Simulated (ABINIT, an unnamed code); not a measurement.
# Dysprosium (P6_3/mmc): electron-phonon coupling, part 6 of 6

Aim: phonons of metallic Dysprosium (P6_3/mmc) and how strongly they couple to the electrons.

ABINIT 10.8.3; DFT PBEsol, scalar-relativistic, plane waves, PseudoDojo norm-conserving, 4f in core pseudopotentials (the lanthanide files made for PBE).

So far, electron-phonon coupling constant: step 10 (coupling on the Fermi surface) 1.02; step 11 (integration Gaussian, broadening 0.005 Ha) 0.876; step 12 (integration Gaussian, broadening 0.01 Ha) 0.664. Also logarithmic mean frequency weighted by the coupling (K): step 10 101; step 11 98.2; step 12 98.8.

## 14. Cross-check with the unnamed code

A second program on the same cell, potentials, cutoff and meshes tests the implementation of the phonon response, not its convergence. Its couplings are summed in its own way.

This step: DFT PBEsol, scalar-relativistic, plane waves, norm-conserving pseudopotentials, 4f in core (unnamed code).

Input file input.yaml:

```yaml
crystal:
  lattice:
    - [3.531448315, 0.0, 0.0]
    - [-1.7657241575, 3.0583239529, 0.0]
    - [0.0, 0.0, 5.5456425021]
  atoms:
    - { symbol: Dy, position: [0.3333333333, 0.6666666667, 0.25] }
    - { symbol: Dy, position: [0.6666666667, 0.3333333333, 0.75] }
kpoints:
  mp_grid: { grid: [9, 9, 6] }
hamiltonian:
  xc: pbesol
  pseudopotentials:
    kind: nc
    paw: { Dy: "pseudopotentials/pbe/nc/lanthanide_3plus/Dy.nc.paw" }
    accuracy: standard
scf:
  occupations: { method: gaussian, width: 0.27211 }
output:
  eigenvalues: true
basis:
  ecutwfc: 517.016
phonons:
  method: dfpt
  qmesh: [3, 3, 2]
  temperatures: { t_max: 1000, t_step: 50 }
  qpath:
    path:
      - [[0.0, 0.0, 0.0], [0.5, 0.0, 0.0], [0.33333333, 0.33333333, 0.0], [0.0, 0.0, 0.0], [0.0, 0.0, 0.5], [0.5, 0.0, 0.5], [0.33333333, 0.33333333, 0.5], [0.0, 0.0, 0.5]]
      - [[0.5, 0.0, 0.5], [0.5, 0.0, 0.0]]
      - [[0.33333333, 0.33333333, 0.5], [0.33333333, 0.33333333, 0.0]]
    npoints: 10
  electrical_resistivity: { temperatures: [77, 300], mesh: [18, 18, 12] }
```

The run is started by

```bash
> dft run input.yaml --threads 4 --pin off --max-ram 16384MiB --backend cpu --events-out ev --progress --plain --runs-dir out
```

Numbers of over 12 decimals in the logs are rounded to 6 here.

Output:

```text
Warning: basis.ecutwfc = 517.016 eV is below the records' recommended 625.861884 eV, and the density's cutoff is lower with it unless basis.ecutrho_ratio is high enough to keep the records' density cutoff: compare with a run at a higher cutoff
Warning: <dir> the record states the generating functional pbe (its physics header spells it `PBE`), which answers neither for hamiltonian.xc's functional nor for the pbesol family's — results may be inconsistent (PPs are generated against a specific XC)
Engine: dft, aarch64-unknown-linux-gnu
Pseudopotentials: kind: nc
Pseudopotential: Dy, nc, valence charge 11, recommended cutoff 625.861884 eV (normal), <dir>
Functional definition: PBEsol
  exchange = pbesol_x
  correlation = pbesol_c
Crystal: 2 atoms, lattice volume = 59.895 Å³
Basis set: ecut = 517.016 eV, 1617 PW (Γ), exchange–correlation on 54×54×96 points (8 copies of the dense FFT grid, shifted against one another)
Bands: 15, of which v1, the nominal top of the filled ones, is band 11 counted from 1 (10 counted from 0)
Symmetry: 24 space group operations
k-points: 48 of 486
Non-local potential: Dy, projectors of the file, l = 0: 2, l = 1: 2, l = 2: 2, l = 3: 1
Initial density: superposition of atomic densities (chi_scale 0.1, normalization cell)
Initial wavefunctions: pseudopotential atomic-orbital guess
Functional: x = pbesol(κ = 0.804, μ = 0.123457), c = pbesol(β = 0.046)
SCF iter   1: F=—  HF=-2356.978733 eV  |F-HF|=—  |Δ(HF+E_count)|=         —  Δρ=1.45e-2  dr2=1.65e-1  ethr=3.10e-3  ⟨swp⟩=5.1  Hψ=3395  notcnv=0
preconditioner: auto → Kerker (q_TF=auto, 2.309 Å⁻¹)  [metal: Δε(μ)=0.050 eV  Ē_g=2.925 eV  σ=0.272 eV  W_gap=0.10  n_scr=10 (ndim 8)  ℏωp=11.8 eV  f_vac=0.000  D(μ)=3.31/eV (n_scr^D=34)]
SCF iter   2: F=—  HF=-2356.934498 eV  |F-HF|=—  |Δ(HF+E_count)|=   4.42e-2  Δρ=8.76e-3  dr2=6.54e-2  ethr=7.49e-4  ⟨swp⟩=2.2  Hψ=1478  notcnv=0
SCF iter   3: F=—  HF=-2356.912490 eV  |F-HF|=—  |Δ(HF+E_count)|=   2.20e-2  Δρ=1.72e-3  dr2=1.01e-3  ethr=2.97e-4  ⟨swp⟩=2.9  Hψ=1453  notcnv=0
SCF iter   4: F=—  HF=-2356.911970 eV  |F-HF|=—  |Δ(HF+E_count)|=   5.20e-4  Δρ=4.68e-4  dr2=1.60e-4  ethr=4.61e-6  ⟨swp⟩=3.3  Hψ=1641  notcnv=0
SCF iter   5: F=—  HF=-2356.911893 eV  |F-HF|=—  |Δ(HF+E_count)|=   7.64e-5  Δρ=3.75e-5  dr2=7.05e-7  ethr=7.28e-7  ⟨swp⟩=3.4  Hψ=1622  notcnv=0
SCF iter   6: F=—  HF=-2356.911892 eV  |F-HF|=—  |Δ(HF+E_count)|=   7.92e-7  Δρ=6.61e-6  dr2=1.54e-8  ethr=3.20e-9  ⟨swp⟩=3.4  Hψ=1591  notcnv=0
SCF iter   7: F=—  HF=-2356.911892 eV  |F-HF|=—  |Δ(HF+E_count)|=   2.33e-9  Δρ=8.02e-7  dr2=4.17e-10  ethr=6.99e-11  ⟨swp⟩=3.2  Hψ=1540  notcnv=0
SCF iter   8: F=-2356.911892 eV  HF=-2356.911892 eV  |F-HF|=4.55e-13  |Δ(HF+E_count)|=  2.30e-10  Δρ=1.15e-7  dr2=7.68e-12  ethr=1.00e-12  ⟨swp⟩=10.5  Hψ=6058  notcnv=0
SCF 1 converged in 8 iterations: F = -2356.911892 eV  dr2 = 7.68e-12
NSCF: frozen V_eff on 48 k-points
WARN: eigensolver did not converge in 2 slots of this pass, the one above among them; of largest residual over every band (k=20): 1 band(s) unlocked (lowest unlocked band 14, counted from 0; max residual 1.98e-4 eV among the unlocked bands, 1.98e-4 eV over every band); of lowest unlocked band (k=4): band 14
NSCF: frozen V_eff on 100 k-points
DFPT response loops at q = (0, 0, 0) (fractional): preconditioner auto → Kerker (q_TF=auto, 2.309 Å⁻¹) (partly filled bands, converged f_vac=0.000); β = 1.00, the filter's whole step (`scf.mixing.beta` (0.50) is not read by the response loops under this deck's `scf.mixing.preconditioner`; to damp them name `kerker` or `kerker_dos`, under which they read `scf.mixing.beta`, and type it under 1.00, their step now; both keys bind the ground state too); Broyden in place of MSR1
NSCF: frozen V_eff on 200 k-points
DFPT response loops at q = (0, 0, -0.5) (fractional): mixed as the last ones told, above
NSCF: frozen V_eff on 360 k-points
DFPT response loops at q = (0, 0.333333, 0) (fractional): mixed as the last ones told, above
NSCF: frozen V_eff on 360 k-points
DFPT response loops at q = (0, 0.333333, -0.5) (fractional): mixed as the last ones told, above
NSCF: frozen V_eff on 360 k-points
DFPT response loops at q = (0.333333, 0.333333, 0) (fractional): mixed as the last ones told, above
NSCF: frozen V_eff on 360 k-points
DFPT response loops at q = (0.333333, 0.333333, -0.5) (fractional): mixed as the last ones told, above
SCF iter   1: F=—  HF=-2356.978733 eV  |F-HF|=—  |Δ(HF+E_count)|=         —  Δρ=1.45e-2  dr2=1.65e-1  ethr=3.10e-3  ⟨swp⟩=5.1  Hψ=3395  notcnv=0
SCF iter   2: F=—  HF=-2356.934498 eV  |F-HF|=—  |Δ(HF+E_count)|=   4.42e-2  Δρ=8.76e-3  dr2=6.54e-2  ethr=7.49e-4  ⟨swp⟩=2.2  Hψ=1478  notcnv=0
SCF iter   3: F=—  HF=-2356.912490 eV  |F-HF|=—  |Δ(HF+E_count)|=   2.20e-2  Δρ=1.72e-3  dr2=1.01e-3  ethr=2.97e-4  ⟨swp⟩=2.9  Hψ=1453  notcnv=0
SCF iter   4: F=—  HF=-2356.911970 eV  |F-HF|=—  |Δ(HF+E_count)|=   5.20e-4  Δρ=4.68e-4  dr2=1.60e-4  ethr=4.61e-6  ⟨swp⟩=3.3  Hψ=1641  notcnv=0
SCF iter   5: F=—  HF=-2356.911893 eV  |F-HF|=—  |Δ(HF+E_count)|=   7.64e-5  Δρ=3.75e-5  dr2=7.05e-7  ethr=7.28e-7  ⟨swp⟩=3.4  Hψ=1622  notcnv=0
SCF iter   6: F=—  HF=-2356.911892 eV  |F-HF|=—  |Δ(HF+E_count)|=   7.92e-7  Δρ=6.61e-6  dr2=1.54e-8  ethr=3.20e-9  ⟨swp⟩=3.4  Hψ=1591  notcnv=0
SCF iter   7: F=—  HF=-2356.911892 eV  |F-HF|=—  |Δ(HF+E_count)|=   2.33e-9  Δρ=8.02e-7  dr2=4.17e-10  ethr=6.99e-11  ⟨swp⟩=3.2  Hψ=1540  notcnv=0
SCF iter   8: F=-2356.911892 eV  HF=-2356.911892 eV  |F-HF|=4.55e-13  |Δ(HF+E_count)|=  2.45e-10  Δρ=1.15e-7  dr2=7.73e-12  ethr=1.00e-12  ⟨swp⟩=3.0  Hψ=3055  notcnv=0
SCF 2 converged in 8 iterations: F = -2356.911892 eV  dr2 = 7.73e-12
NSCF: frozen V_eff on 48 k-points
NSCF: frozen V_eff on 48 k-points
[...]
SCF converged after 8 iterations
Free energy (F): -2356.911892 eV
Harris-Foulkes:  -2356.911892 eV  (|F-HF|=4.55e-13)
Internal energy: -2356.788138 eV  (E = F + TS)
E sigma→0 (E₀):  -2356.850015 eV
Entropy (-TS):   -0.123754 eV (-61.877 meV/atom)
Fermi energy:    10.808285 eV
--- Per-component energies (eV) ---
  E_band       = -235.448637
  E_kinetic    = 574.971974
  E_local      = -1081.612419  (includes V_loc(G=0)·N_el)
  E_nonlocal   = 47.521557
  E_hartree    = 311.957892
  E_xc         = -589.520754
  E_vxc        = -400.245571  (∫ρ·V_xc dr)
  E_ewald      = -1620.106389
  E_smearing   = -0.123754  (= −TS)
  E_closure    = 0.000000  (closes the sum)
  Σ components = -2356.911892   (vs F -2356.911892, Δ=0.00e0)
--- Band table (eV; the first three rows and the last of 48) ---
  k-point 0: bands = [... 7 lower, -11.8240, 5.6018, 8.5269, 12.3054, 12.6444, 12.6444, 13.0062, 13.3931]
  k-point 1: bands = [... 7 lower, -11.8773, 5.8205, 8.4391, 12.0170, 12.5323, 12.5323, 12.8013, 13.2071]
  k-point 2: bands = [... 7 lower, -11.9018, 6.4276, 8.0398, 11.6722, 12.3057, 12.4426, 12.4426, 12.8411]
  k-point 47: bands = [... 7 lower, -11.9720, 10.1728, 10.1728, 10.4037, 10.4037, 11.4768, 11.4768, 13.8628]
--- Phonons (Γ-DFPT): 2 representative perturbations + reference (Σ response iterations 8) ---
  ASR residual: 1.119e-4 → 0.000e0 eV/Å²; symmetrization residual: 2.842e-14 eV/Å²
  ASR residual per site (eV/Å²): 1.12e-4 1.12e-4
  Γ frequencies (cm⁻¹): 0.00 0.00 0.00 62.27 62.27 108.52
--- Phonons (arbitrary-q DFPT): 6 irreducible q on the 3×3×2 mesh ---
  q = [0.0000, 0.0000, 0.0000] (star 1, of the zone-centre solve; hermiticity 1.62e-14, symmetrization 8.08e-15): -0.00 0.00 0.00 62.27 62.27 108.52
  q = [0.0000, 0.0000, -0.5000] (star 1, 2 solved perturbations in 148 linear systems a pass and spin channel, the states on 100 of 486 k-point pairs; hermiticity 6.82e-14, symmetrization 5.83e-14): 46.06 46.06 46.06 46.06 83.57 83.57
  q = [0.0000, 0.3333, 0.0000] (star 6, 3 solved perturbations on 180 of 486 k-point pairs; hermiticity 3.06e-8, symmetrization 6.63e-14): 49.12 52.64 85.65 88.04 94.61 105.61
  q = [0.0000, 0.3333, -0.5000] (star 6, 3 solved perturbations on 180 of 486 k-point pairs; hermiticity 1.37e-8, symmetrization 2.56e-14): 65.43 65.43 69.24 69.24 102.99 102.99
  q = [0.3333, 0.3333, 0.0000] (star 2, 2 solved perturbations in 256 linear systems a pass and spin channel, the states on 180 of 486 k-point pairs; hermiticity 2.42e-9, symmetrization 2.42e-9): 77.89 77.89 78.10 78.10 94.95 105.02
  q = [0.3333, 0.3333, -0.5000] (star 2, 2 solved perturbations in 256 linear systems a pass and spin channel, the states on 180 of 486 k-point pairs; hermiticity 5.83e-9, symmetrization 8.37e-13): 44.49 44.49 98.75 98.75 104.24 104.24
  sum rule: each row above includes the acoustic sum rule's correction from the zone centre's row sums; it moved no ω² by more than (0.43 cm⁻¹)²
  mesh force constants: q→R imaginary residual 0.00e0; ASR residual 1.119e-4 → 0.000e0 eV/Å²; symmetrization residual 4.996e-16 eV/Å²
  interpolated dispersion: 93 rows × 6 modes
  density of states and harmonic sums: on the 21×21×12 q-mesh, interpolated from the force constants of a 3×3×2 supercell (no non-analytic term)
  largest difference from the sums on the solved wave vectors: F 4.66e-2 eV, S 6.10e-5 and C_V 1.43e-5 eV/K
  zero-point energy: 0.028841 eV/cell   skipped modes (ω ≤ 0): 3   left out of the sums: 9.45e-5 of the cell's modes: C_V's classical limit lies that fraction below 3 k_B per atom; for a crystal, a wire or a layer, F and S can be off by more, and a phonons.interpolated_qmesh denser along its periods is the remedy for the sampling
--- Electrical resistivity: potentials and phonons of a 3×3×2 supercell ---
  scattering by harmonic phonons alone, with no dipole-dipole term; scattering by other electrons, impurities, surfaces and spin disorder is left out, and so is spin–orbit coupling
  the resistivity is that of a variational response, whose dependence on the energy is improved iteratively
  at the Fermi level of each mesh (of a tensor a third of its trace):
           mesh   spin    states/(eV spin)  plasma energy (eV)         λ      λ_tr    ħω_log (meV)
       18×18×12                     1.7242              4.5809    0.8288    0.8865           8.300
          9×9×6                     1.7792              4.4313    0.8513    0.9216           8.319
  resistivity on the deck's mesh, µΩ·cm:
     T (K)       trace/3  mesh converged            xx            yy            zz    lowest order   relaxation time
     77.00      1.1943e1              no      1.4252e1      1.4252e1      7.3265e0        1.2385e1          1.1702e1
    300.00      5.4426e1              no      6.4892e1      6.4892e1      3.3496e1        5.6103e1          5.3329e1
  mean free path at 77 K (of a tensor a third of its trace): 9.29 nm by what each carries, 8.46 by the Fermi surface alone
  Hall coefficient in a weak field at 77 K (a third of the trace): -1.171e-10 m³/C (as a tensor it moves by 11.9 % between the two finest meshes); by each state's relaxation time: -1.177e-10 m³/C; by a constant relaxation time: -9.941e-11 m³/C
  mean free path at 300 K (of a tensor a third of its trace): 2.03 nm by what each carries, 1.86 by the Fermi surface alone
  Hall coefficient in a weak field at 300 K (a third of the trace): -1.135e-10 m³/C (as a tensor it moves by 13.7 % between the two finest meshes); by each state's relaxation time: -1.144e-10 m³/C; by a constant relaxation time: -9.885e-11 m³/C
  the resistivity times a path that all electrons share, by the Fermi surface of the deck's mesh alone (a third of the trace): 1.019e-15 Ω·m²
  not converged in the mesh (λ; λ_tr; the resistivity at 77 K by 17.06 %; the resistivity at 300 K by 16.36 %): between neighbouring meshes, the two finest first, λ moves by 2.71 %, λ_tr by 4.89 % and the resistivity by up to 17.06 %; an estimate, no bound, puts it up to 8.8e-7 % above the Boltzmann equation's exact value after up to 3 iterations (at most 30 are made, fewer where the estimate is under 1.0e-6 % of each spin channel's own resistivity)
  vibrations of 18 cells: unjudged by the run; compare a larger repeat
  the changes of the potential over all sites missed a rigid shift's by 0.00 % (the site terms' by 0.00 %)
  at the force constants' own smearing the fine mesh and the k-points of their solves give squared frequencies that differ by 1.6 % of the larger at the most, at (0, 0, -0.5)
```

Elapsed: 5 min, on 4 threads of Arm Neoverse V1, shared host; peak memory 2.5 GiB; 19 min of CPU time.

This step gave:

```
sum-rule residual before enforcement                               : 1.12e-4 eV/Å²
mean frequency                                                     : 77.5 cm⁻¹
Debye temperature (second moment)                                  : 150 K
logarithmic mean frequency                                         : 74.1 cm⁻¹
electron-phonon coupling constant                                  : 0.8288
logarithmic mean frequency weighted by the coupling                : 96.3 K
lowest optical zone-centre mode                                    : 62.27 cm⁻¹
lowest mode on the q mesh (acoustic ones at the zone centre apart) : 44.49 cm⁻¹
zero-point energy per atom                                         : 14.42 meV
heat capacity at 300 K                                             : 24.63 J/(mol atoms K)
vibrational entropy at 300 K                                       : 50.89 J/(mol atoms K)
```

The alpha^2 F has structure finer than the step of the table below, so its rows give means over 1 meV, whole bins alone (the curve runs from 0.026 to 13.5 meV). Peaks (meV: height): 6.5: 0.64, 9.9: 0.507, 12.4: 0.616, 13.1: 1.16.

The alpha^2 F by phonon energy; means over each step:

```
phonon energy (meV)  alpha^2 F
                  1     3.2e-4
                  2    0.00346
                  3     0.0105
                  4     0.0257
                  5     0.0603
                  6      0.372
                  7      0.566
                  8      0.441
                  9      0.363
                 10      0.417
                 11      0.356
                 12      0.379
                 13      0.609
```

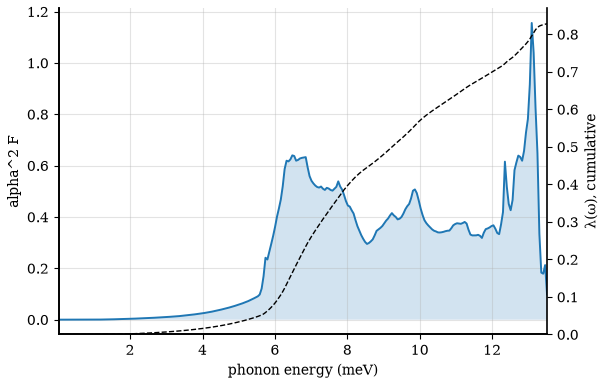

Alpha^2 F, plotted against phonon energy. The dashed line is the running λ.

## 15. The two compared: ABINIT PseudoDojo and the unnamed code, PseudoDojo

Worked out from the results:

- root-mean-square difference: 0.01 cm⁻¹
- largest difference: 0.03 cm⁻¹
- root-mean-square difference on the path: 0 cm⁻¹
- largest difference on the path: 0.1 cm⁻¹

The two runs side by side. Further quantities:

```
 quantity  ABINIT PseudoDojo  unnamed, PseudoDojo
        λ              1.019               0.829
ω_log (K)              101.1                96.3
```

The interpolated bands of the two lie on top of each other.

At the solved wavevectors the largest difference (acoustic modes at Γ apart) is 0.03 % of the highest mode; λ differs by 23 %.

## 16. Outcome

```
space group after relaxation                                       : P6_3/mmc
volume per atom                                                    : 29.9 Å³
highest optical zone-centre mode (no LO-TO term)                   : 108.5 cm⁻¹
lowest optical zone-centre mode                                    : 62.3 cm⁻¹
q mesh                                                             : 3×3×2
lowest mode on the q mesh (acoustic ones at the zone centre apart) : 44.5 cm⁻¹
zero-point energy per atom                                         : 14.4 meV
heat capacity at 300 K                                             : 24.6 J/(mol atoms K)
vibrational entropy at 300 K                                       : 50.9 J/(mol atoms K)
electron-phonon coupling constant                                  : 1.02
logarithmic mean frequency weighted by the coupling                : 101.1 K
density of states at the Fermi level                               : 3.52 states/eV/cell
imaginary modes on the q mesh                                      : none
largest difference from the unnamed code, PseudoDojo                         : 0.03 cm⁻¹
```

**Reading.** These meshes don't fix the electron-phonon coupling of Dysprosium (P6_3/mmc): λ on the q mesh runs from 0.66 to 1.0 with the way of summing. Dysprosium (P6_3/mmc) is dynamically stable on the 3×3×2 mesh; its spectrum reaches 112 cm⁻¹. At the PBEsol level the optical modes of Dysprosium (P6_3/mmc) at the zone centre run from 62 to 109 cm⁻¹. Along axes with an odd number of divisions the mesh misses the zone-boundary points at one half, where instabilities often lie; those are only interpolated. The base run prints -1.7 GPa, mostly the error of a finite basis; the relaxation, with a smoothed and higher cutoff, had brought the cell to rest. An error of this size shows a cutoff that is short for these files. λ is 1.0 by tetrahedra on the dense mesh and 0.83 by the unnamed code's sums without a broadening; neither is converged in the meshes. ABINIT PseudoDojo and the unnamed code, PseudoDojo agree to 0.03 cm⁻¹ (0.03 % of the highest mode compared) on all solved modes but the acoustic ones at Γ. These are harmonic frequencies at zero temperature: anharmonic shifts and linewidths and thermal expansion are left out. Spin-orbit coupling is left out, which can matter for the heavy elements here. In a metal the frequencies hang on the k mesh and the smearing, most of all near Kohn anomalies. The 4f electrons are frozen in the core as for a trivalent ion, in files made for PBE, so their moments and any magnetic order are left out. The unnamed code warns that the cutoff lies 17 % under the one recommended for these files; agreement at one cutoff is not convergence.

[Host names and launcher messages were left out of these logs when they were recorded.]

[Logs are printed without paths, hosts, clocks, repeated set-up lines and the standing remarks that a program may print on its own settings, such as how far it seeks lower states.]

[Hosts, paths, dates, database ids (printed as entryN), source tags and the programs' standing remarks are cut or masked in the printed files.]
